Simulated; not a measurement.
Run report: LaNi₂B₂C, single-point calculation

- system: LaNi₂B₂C (6 atoms in the cell)
- method: DFT PBE, scalar-relativistic, plane waves, PAW, spin-polarised

The structure derives from a Materials Project entry. Figures and captions count atoms from 1; the log counts them from 0 in places.

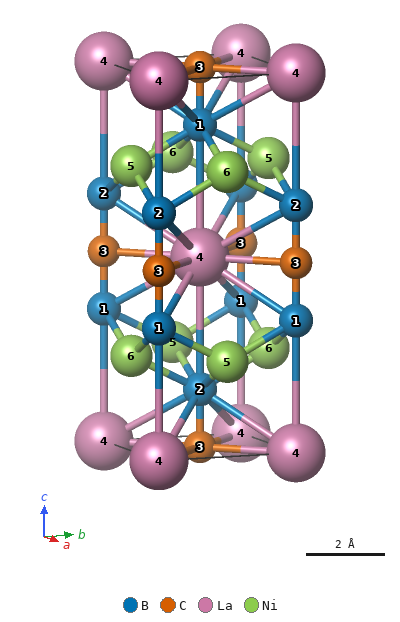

**Figure 1.** The structure as given in the input (ball-and-stick view of the cell 2 times as large as that of the calculation, set on its symmetry axes, seen slightly off an axis; atoms are numbered from 1 in the order of the input). An atom can appear more than once, as a periodic image.

Results in brief

- outcome: converged
- space group (tolerance 0.01 Å): I4/mmm (139)
- electrons treated: 57
- free energy: −18494.9628 eV
- Fermi energy: 14.400 eV
- gap on the k-point mesh: none (metallic)
- net moment of the cell: 0.00 μB
- integrated absolute moment: 0.00 μB
- pressure: −0.48 GPa
- largest force (length of the vector): 0.064 eV/Å
- hardware: 8 threads of Arm Neoverse V2, 24 GiB of memory available, shared host
- wall time: 2.4 s (CPU time 16 s)
- peak memory: 0.56 GiB

Remarks

The electronic state found may not be the lowest one. Warnings of the run: some starting moments were not kept.

Input file
```yaml
crystal:
  lattice:
    - [-1.89548075, 1.89548075, 4.92550545]
    - [1.89548075, -1.89548075, 4.92550545]
    - [1.89548075, 1.89548075, -4.92550545]
  atoms:
    - { symbol: B, position: [0.348128, 0.348128, 0.0] }
    - { symbol: B, position: [0.651872, 0.651872, 0.0] }
    - { symbol: C, position: [0.5, 0.5, 0.0] }
    - { symbol: La, position: [0.0, 0.0, 0.0] }
    - { symbol: Ni, position: [0.75, 0.25, 0.5], spin: 0.8 }
    - { symbol: Ni, position: [0.25, 0.75, 0.5], spin: 0.8 }
basis:
  ecutwfc: 420
kpoints:
  mp_grid: { grid: [6, 6, 6] }
hamiltonian:
  xc: pbe
scf:
  occupations: { method: gaussian, width: 0.1 }
  lower_state_search: "off"
output:
  forces: true
  stress: true
  eigenvalues: true
  populations: true
magnetization:
  spin_polarized: true
```

Command:
```bash
dft run input.yaml --threads 8 --pin off --max-ram 14336MiB --backend cpu --events-out ev --progress --plain --runs-dir out
```

The program's output
```
basis.fft_grid_basis auto: the FFT boxes are laid along the combinations [[1, 0, 1], [0, 1, 1], [0, 0, 1]] of the cell's own vectors, 3.791, 3.791 and 5.608 Å long. The dense box has 27×27×40 points. Along the cell's own vectors, as sized, it would have 40×40×40, 2.19 times as many. Of the 16 symmetry operations that the crystal satisfies within crystal.symmetry.tolerance (time reversal apart; of a slab, those that keep its plane) the dense box along the cell's own vectors carries 16, and the one as laid loses 12 of those. basis.fft_grid_basis: typed keeps the cell's own vectors: state it where this run's energies or levels are differenced outside the engine with another run's, or held beside a run that keeps those vectors.
La: projections on atomic orbitals take those of the free atom [Kr 4d10] 4f0 5s2 5p6 5d1 6s2, of charge +0.00 (hamiltonian.pseudopotentials.projection_atoms); the dataset's partial waves leave at most 1.9e-5 of an orbital's norm unspanned inside its sphere
Engine: dft, aarch64-unknown-linux-gnu
Pseudopotentials: kind: paw
Pseudopotential: B, paw, valence charge 3, recommended cutoff 420 eV (normal), B.paw
Pseudopotential: C, paw, valence charge 4, recommended cutoff 420 eV (normal), C.paw
Pseudopotential: La, paw, valence charge 11, recommended cutoff 420 eV (normal), La.paw
Pseudopotential: Ni, paw, valence charge 18, recommended cutoff 420 eV (normal), Ni.paw
Functional definition: PBE
  parameter kappa = 0.804
  parameter beta = 0.06672455060314922
  exchange = pbe_x(kappa = kappa, mu = beta*pi^2/3)
  correlation = pbe_c(beta = beta)
Crystal: 6 atoms, lattice volume = 70.786 Å³
Basis set: ecut = 420 eV, 1373 PW (Γ), FFT grids on a1+a3, a2+a3, a3, exchange–correlation on 54×54×80 points (8 copies of the dense FFT grid, shifted against one another)
Bands: 36, of which v1, the nominal top of the filled ones, is band 29 counted from 1 (28 counted from 0)
Symmetry: 16 space group operations
Space group: I4/mmm (ITA 139), of the structure as read, at distance tolerance 4.1e-5 Å
Magnetic group: BNS 139.531 (UNI 1191), of the structure as read, at distance tolerance 4.1e-5 Å
k-points: 30 of 216
Non-local potential: B, projectors of the file, l = 0: 2, l = 1: 2, l = 2: 1
Non-local potential: C, projectors of the file, l = 0: 2, l = 1: 2, l = 2: 1
Non-local potential: La, projectors of the file, l = 0: 3, l = 1: 2, l = 2: 2, l = 3: 3
Non-local potential: Ni, projectors of the file, l = 0: 3, l = 1: 2, l = 2: 3, l = 3: 1
PAW form: soft (Blöchl's): semilocal exchange-correlation on the pseudo side does not see the compensation charge
PAW one-centre angular grid: B, 110 points (default); XC on 64 Gauss nodes
PAW one-centre angular grid: C, 110 points (default); XC on 64 Gauss nodes
PAW one-centre angular grid: La, 590 points (default); XC on 64 Gauss nodes
PAW one-centre angular grid: Ni, 590 points (default); XC on 64 Gauss nodes
Initial density: superposition of atomic densities (chi_scale 0.1, normalization cell, long waves kept (reshape's long-wave potential 0.00 eV rms))
Starting moments: Σ|m| = 1.6 μB on 2 of 6 sites
Initial wavefunctions: pseudopotential atomic-orbital guess
Functional: x = pbe(κ = 0.804, μ = 0.2195149727645171), c = pbe(β = 0.06672455060314922)
SCF iter   1: F=—  HF=-18496.553175 eV  |F-HF|=—  |Δ(HF+E_count)|=         —  Δρ=9.96e-2 (↑9.96e-2 ↓5.76e-2)  dr2=1.65e1  dr2_m=4.77e-1  M=0.593 μB ∫|m|=0.952 μB  β_m=0.30  ethr=3.10e-3  ⟨swp⟩=4.8  Hψ=7391  notcnv=0
preconditioner: auto → Kerker (q_TF=auto, 2.632 Å⁻¹)  [metal: Δε(μ)=0.029 eV  Ē_g=7.836 eV  σ=0.100 eV  W_gap=0.16  n_scr=24 (ndim 8)  ℏωp=27.6 eV  f_vac=0.000  D(μ)=2.48/eV (n_scr^D=14)]
spin=Collinear: Kerker preconditioning applied to the charge; magnetization (m = ρ↑ − ρ↓) channel mixes plain (no charge-response kernel on spin).
SCF iter   2: F=—  HF=-18495.773957 eV  |F-HF|=—  |Δ(HF+E_count)|=   7.79e-1  Δρ=9.86e-2 (↑3.11e-2 ↓9.86e-2)  dr2=7.14e0  dr2_m=9.24e-1  M=0.238 μB ∫|m|=0.443 μB  β_m=0.30  ethr=3.10e-3  ⟨swp⟩=3.2  Hψ=4938  notcnv=0  defer=137
SCF iter   3: F=—  HF=-18495.060954 eV  |F-HF|=—  |Δ(HF+E_count)|=   7.13e-1  Δρ=3.06e-2 (↑2.70e-2 ↓3.06e-2)  dr2=9.34e-1  dr2_m=3.63e-1  M=0.261 μB ∫|m|=0.546 μB  β_m=0.30  ethr=3.10e-3  ⟨swp⟩=3.0  Hψ=3881  notcnv=0  defer=119
SCF iter   4: F=—  HF=-18494.930069 eV  |F-HF|=—  |Δ(HF+E_count)|=   1.31e-1  Δρ=2.18e-2 (↑2.10e-2 ↓2.18e-2)  dr2=6.91e-2  dr2_m=2.77e-1  M=0.189 μB ∫|m|=0.444 μB  β_m=0.30  ethr=1.64e-3  ⟨swp⟩=2.8  Hψ=3382  notcnv=0  defer=152
SCF iter   5: F=—  HF=-18494.947503 eV  |F-HF|=—  |Δ(HF+E_count)|=   1.74e-2  Δρ=2.72e-2 (↑9.11e-3 ↓2.72e-2)  dr2=2.28e-1  dr2_m=2.07e-1  M=0.139 μB ∫|m|=0.351 μB  β_m=0.30  ethr=1.21e-4  ⟨swp⟩=2.1  Hψ=3888  notcnv=0  defer=156
SCF iter   6: F=—  HF=-18494.937443 eV  |F-HF|=—  |Δ(HF+E_count)|=   1.01e-2  Δρ=1.47e-2 (↑1.32e-2 ↓1.47e-2)  dr2=6.35e-3  dr2_m=1.26e-1  M=0.119 μB ∫|m|=0.315 μB  β_m=0.30  ethr=1.21e-4  ⟨swp⟩=2.0  Hψ=2933  notcnv=0  defer=156
SCF iter   7: F=—  HF=-18494.947197 eV  |F-HF|=—  |Δ(HF+E_count)|=   9.75e-3  Δρ=1.33e-2 (↑1.33e-2 ↓8.85e-3)  dr2=1.03e-2  dr2_m=7.97e-2  M=0.103 μB ∫|m|=0.277 μB  β_m=0.30  ethr=1.11e-5  ⟨swp⟩=2.0  Hψ=2906  notcnv=0  defer=156
SCF iter   8: F=—  HF=-18494.951992 eV  |F-HF|=—  |Δ(HF+E_count)|=   4.80e-3  Δρ=1.00e-2 (↑1.00e-2 ↓8.28e-3)  dr2=1.92e-3  dr2_m=5.42e-2  M=0.087 μB ∫|m|=0.236 μB  β_m=0.30  ethr=1.11e-5  ⟨swp⟩=1.5  Hψ=2390  notcnv=0  defer=156
Mixer restart at iter 8: flushing history
spin-set hold released at iteration 8 (site moments contracting): the magnetisation degrees of freedom join the quasi-Newton model from the next iteration; the mixer history was flushed
SCF iter   9: F=—  HF=-18494.955107 eV  |F-HF|=—  |Δ(HF+E_count)|=   3.11e-3  Δρ=7.69e-3 (↑7.47e-3 ↓7.69e-3)  dr2=6.75e-5  dr2_m=3.73e-2  M=0.074 μB ∫|m|=0.202 μB  β_m=0.54  ethr=3.36e-6  ⟨swp⟩=1.5  Hψ=2402  notcnv=0  defer=156
SCF iter  10: F=—  HF=-18494.971657 eV  |F-HF|=—  |Δ(HF+E_count)|=   1.66e-2  Δρ=9.57e-3 (↑9.57e-3 ↓4.58e-3)  dr2=9.98e-2  dr2_m=4.12e-3  M=0.030 μB ∫|m|=0.085 μB  β_m=0.65  ethr=1.18e-7  ⟨swp⟩=3.7  Hψ=6053  notcnv=0  defer=156
SCF iter  11: F=—  HF=-18494.962906 eV  |F-HF|=—  |Δ(HF+E_count)|=   8.75e-3  Δρ=1.59e-3 (↑8.42e-4 ↓1.59e-3)  dr2=2.98e-3  dr2_m=1.50e-4  M=0.007 μB ∫|m|=0.025 μB  β_m=0.75  ethr=1.18e-7  ⟨swp⟩=3.9  Hψ=6249  notcnv=0  defer=156
SCF iter  12: F=—  HF=-18494.962808 eV  |F-HF|=—  |Δ(HF+E_count)|=   9.82e-5  Δρ=6.03e-4 (↑2.49e-4 ↓6.03e-4)  dr2=3.55e-4  dr2_m=3.24e-5  M=0.004 μB ∫|m|=0.011 μB  β_m=0.85  ethr=1.18e-7  ⟨swp⟩=2.1  Hψ=3495  notcnv=0  defer=156
SCF iter  13: F=—  HF=-18494.962810 eV  |F-HF|=—  |Δ(HF+E_count)|=   1.95e-6  Δρ=2.00e-4 (↑2.00e-4 ↓1.17e-4)  dr2=5.00e-5  dr2_m=1.62e-6  M=0.001 μB ∫|m|=0.003 μB  β_m=0.93  ethr=1.18e-7  ⟨swp⟩=2.0  Hψ=3224  notcnv=0  defer=156
SCF iter  14: F=—  HF=-18494.962811 eV  |F-HF|=—  |Δ(HF+E_count)|=   6.87e-7  Δρ=2.87e-5 (↑2.87e-5 ↓1.26e-5)  dr2=6.93e-7  dr2_m=8.17e-8  M=0.000 μB ∫|m|=0.001 μB  β_m=0.79  ethr=8.78e-8  ⟨swp⟩=1.6  Hψ=2274  notcnv=0  defer=156
iter 15 did not close the SCF: its close was put off for a magnetic moment that had not settled (scf_convergence_deferred on its scf_iter line)
SCF iter  15: F=-18494.962811 eV  HF=-18494.962811 eV  |F-HF|=9.90e-10  |Δ(HF+E_count)|=   5.21e-8  Δρ=2.82e-6 (↑2.00e-6 ↓2.82e-6)  dr2=3.36e-9  dr2_m=3.22e-9  M=0.000 μB ∫|m|=0.000 μB  β_m=0.90  ethr=1.75e-10  ⟨swp⟩=10.0  Hψ=11311  notcnv=0
iter 16 did not close the SCF: its close was put off for a magnetic moment that had not settled (scf_convergence_deferred on its scf_iter line)
SCF iter  16: F=-18494.962811 eV  HF=-18494.962811 eV  |F-HF|=1.11e-9  |Δ(HF+E_count)|=   4.86e-9  Δρ=1.37e-6 (↑1.37e-6 ↓9.08e-7)  dr2=1.74e-9  dr2_m=3.16e-10  M=0.000 μB ∫|m|=0.000 μB  β_m=0.90  ethr=5.89e-12  ⟨swp⟩=2.0  Hψ=6570  notcnv=0
SCF iter  17: F=-18494.962811 eV  HF=-18494.962811 eV  |F-HF|=0.00e0  |Δ(HF+E_count)|=  3.97e-10  Δρ=2.51e-7 (↑2.07e-7 ↓2.51e-7)  dr2=5.01e-11  dr2_m=2.00e-11  M=0.000 μB ∫|m|=0.000 μB  ethr=3.06e-12  ⟨swp⟩=1.0  Hψ=5355  notcnv=0
WARN: the starting moments were not kept: the SCF closed with an absolute magnetisation of 8.2e-6 μB, where they sum to 1.6 μB in size (2 sites). That is at most 0.1 of that sum. Measured as dr2_m measures the in/out step, that magnetisation stands 8.8e-12 eV from none, at or under the dr2_threshold of 1.0e-7 eV: it is no larger than a step whose dr2_m would equal this threshold. The system may hold no moment; this SCF shows only that its start led to no more than that. To try another start: raise the starting moments (crystal.atoms[].spin, magnetization.per_species, magnetization.initial_magnetization, or on a non-collinear deck that types none of these the spinor_matrix: blocks that start its atoms; where the total moment is fixed, keep their sum and leave initial_magnetization as it is; typed ones take the place of any that the run laid by itself, positive ones on a crystal's lanthanoids without a Hubbard term where scf.initial_density.shell_occupations: [] is typed) or, if the notice of its spin-set hold's release reads "site moments contracting" or "site moments show no strong build", lengthen the hold (scf.mixing.spin_hold: { on: { confirm: 4 } }). Each may lead to a state that holds a moment. A second SCF, from the converged charge density, with the starting moments and any scf.initial_density.shell_occupations laid on it anew, would have followed, and was not run: the deck does not ask for one (magnetization.retry_lost_moments is false, the default). To let it run, set magnetization.retry_lost_moments: true and run the deck again, where that key's refused combinations let it; where memory then withholds it, that run's warning says so.
SCF 1 converged in 17 iterations: F = -18494.962811 eV  dr2 = 5.01e-11
  greatest PAW one-centre occupation: 1.001 electrons in one spin orbital (limit 2), on the Ni atom at site 5 (counted from 0), in its partial waves of l = 1
```

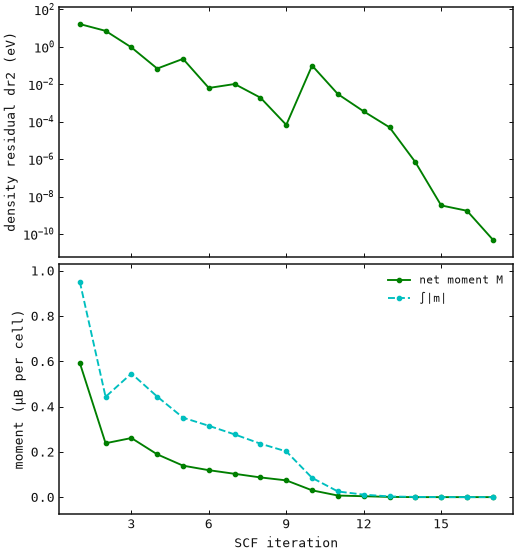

**Figure 2.** Convergence of the self-consistent field: density residual dr2 and magnetic moment against the SCF iteration. The residual falls unevenly and jumps up by a factor of two or more 2 times on the way down. The net moment goes from 0.6 to 0.0 μB per cell, and ∫|m| falls to zero.

```
SCF converged after 17 iterations
Magnetization: 0.0000 μB (28.5000 up, 28.5000 down)
Absolute magnetization: 0.0000 μB (∫|ρ↑−ρ↓|, with the PAW one-centre terms)
Spin contamination: 0.0000 ħ² per cell (⟨S²⟩ above its minimum at these occupations)
Per-site moments (μB) at R_I (Å): [(6.128752367943987e-7, 0.61713825005448), (6.128752366249062e-7, 0.6171382500544802), (-1.2652768735455242e-6, 0.61713825005448), (4.2131287508667985e-8, 1.1057535158451894), (-5.992662735594437e-7, 0.8776928776590719), (-5.992662737529596e-7, 0.8776928776590719)]
Free energy (F): -18494.962811 eV
Harris-Foulkes:  -18494.962811 eV  (|F-HF|=0.00e0)
Internal energy: -18494.955862 eV  (E = F + TS)
E sigma→0 (E₀):  -18494.959337 eV
Entropy (-TS):   -0.006948 eV (-1.158 meV/atom)
Fermi energy:    14.400147 eV
--- Per-component energies (eV) ---
  E_band       = -638.420498
  E_kinetic    = 946.979714
  E_local      = -9756.587263  (includes V_loc(G=0)·N_el)
  E_nonlocal   = 1418.128244
  E_hartree    = 4194.062979
  E_xc         = -422.946444
  E_vxc        = -504.385797  (∫ρ·V_xc dr)
  E_paw        = -8934.637193  (= ΣΔE_a)
  E_vpaw       = -1130.683174  (= ΣTr[D̂ρ^β])
  E_aug_tail   = 0.001009  (compensation charges beyond the density's cutoff)
  E_ewald      = -5939.956909
  E_smearing   = -0.006948  (= −TS)
  E_closure    = -0.000000  (closes the sum)
  Σ components = -18494.962811   (vs F -18494.962811, Δ=0.00e0)
--- Forces (eV/Å), atoms counted from 1 ---
  atom   1  B      0.00000000    -0.00000000     0.06368752
  atom   2  B      0.00000000    -0.00000000    -0.06368752
  atom   3  C      0.00000000     0.00000000     0.00000000
  atom   4  La    -0.00000000     0.00000000    -0.00000000
  atom   5  Ni     0.00000000    -0.00000000     0.00000000
  atom   6  Ni     0.00000000    -0.00000000     0.00000000
  max |Σ_I F_I| component: 4.39e-17 eV/Å
--- Stress (GPa, compression-positive) ---
       -0.286681       0.000000       0.000000
        0.000000      -0.286681       0.000000
        0.000000      -0.000000      -0.875891
  P = ⅓ Tr σ = -0.4831 GPa (-4.831 kbar)
--- Band table (eV; the first three rows and the last of 60) ---
  k-point 0 ↑: bands = ["-88.9099", "-88.9018", "-49.3890", "-49.3890", "-49.3419", "-49.3419", "-49.1982", "-49.1886", "-17.5472", "-1.5485", "-1.1641", "-1.1641", "1.4543", "6.1852", "6.2667", "9.9395", "10.6680", "10.6680", "11.3397", "12.0009", "12.0009", "12.4097", "12.7041", "13.1698", "13.2697", "13.2697", "13.2832", "13.2832", "13.7367", "13.8643", "16.5111", "16.8981", "17.3807", "17.4018", "17.4956", "17.4956"]
  k-point 1 ↑: bands = ["-88.9089", "-88.9028", "-49.3904", "-49.3762", "-49.3551", "-49.3408", "-49.1970", "-49.1898", "-17.5096", "-1.7007", "-1.4780", "-1.3599", "2.2955", "6.0864", "6.6281", "9.7575", "10.1314", "10.7751", "10.9407", "11.5577", "12.0541", "12.1892", "12.6434", "12.8030", "12.9188", "12.9191", "13.1140", "13.3396", "14.0929", "15.3522", "15.8914", "17.2301", "17.3790", "17.3986", "17.4133", "17.4768"]
  k-point 2 ↑: bands = ["-88.9069", "-88.9048", "-49.3931", "-49.3813", "-49.3504", "-49.3386", "-49.1946", "-49.1922", "-17.4358", "-2.0249", "-1.7258", "-1.3537", "2.3090", "5.9925", "7.7813", "9.4944", "9.8703", "10.6878", "11.0637", "11.7514", "11.7812", "11.9226", "12.2912", "12.7213", "12.9485", "12.9753", "13.1268", "13.2234", "14.0290", "14.1671", "16.3818", "16.7800", "17.0816", "17.3293", "17.4420", "17.4652"]
  k-point 29 ↓: bands = ["-88.9099", "-88.9018", "-49.3890", "-49.3890", "-49.3419", "-49.3419", "-49.1982", "-49.1886", "-17.5435", "-1.7484", "-1.1637", "-1.1637", "1.6792", "5.1572", "8.8226", "9.1145", "10.8448", "10.8448", "11.0529", "11.0529", "11.3510", "11.9833", "13.0848", "13.1702", "13.3217", "13.3217", "13.6441", "13.7367", "15.0036", "15.5895", "15.5895", "16.7719", "17.3571", "17.3571", "17.4140", "17.4174"]
--- Löwdin populations: 6 sites ---
  site symbol       q [e]    m [muB]
     0      B      3.5714     0.0000
     1      B      3.5714     0.0000
     2      C      4.3330    -0.0000
     3     La     10.5937     0.0000
     4     Ni     17.3409    -0.0000
     5     Ni     17.3409    -0.0000
  spilling = 0.004363 (of n_electrons = 57.000000)
```

File populations.tsv
```
# site	symbol	l	j	q_up	q_dn
# orbitals = lowdin
# n_electrons = 57.000000
# spilling = 0.004363
# projection_atom_La: [Kr 4d10] 4f0 5s2 5p6 5d1 6s2
0	B	0_2S	-	0.471798	0.471798
0	B	1_2P	-	1.313887	1.313885
1	B	0_2S	-	0.471798	0.471798
1	B	1_2P	-	1.313887	1.313885
2	C	0_2S	-	0.521016	0.521016
2	C	1_2P	-	1.645494	1.645496
3	La	0_5S	-	0.961462	0.961462
3	La	0_6S	-	0.176535	0.176535
3	La	1_5P	-	2.977079	2.977079
3	La	2_5D	-	1.050734	1.050734
3	La	3_4F	-	0.131061	0.131061
4	Ni	0_3S	-	0.992781	0.992781
4	Ni	0_4S	-	0.258289	0.258289
4	Ni	1_3P	-	2.995067	2.995067
4	Ni	2_3D	-	4.424314	4.424315
5	Ni	0_3S	-	0.992781	0.992781
5	Ni	0_4S	-	0.258289	0.258289
5	Ni	1_3P	-	2.995067	2.995067
5	Ni	2_3D	-	4.424314	4.424315
```

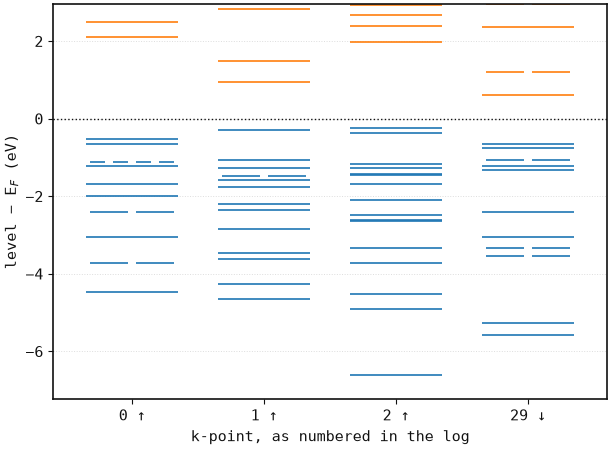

**Figure 3.** Kohn–Sham levels near the Fermi level (dotted) at the few k-points that the log prints; levels within 0.02 eV of each other stand side by side. The system is metallic on the full mesh.
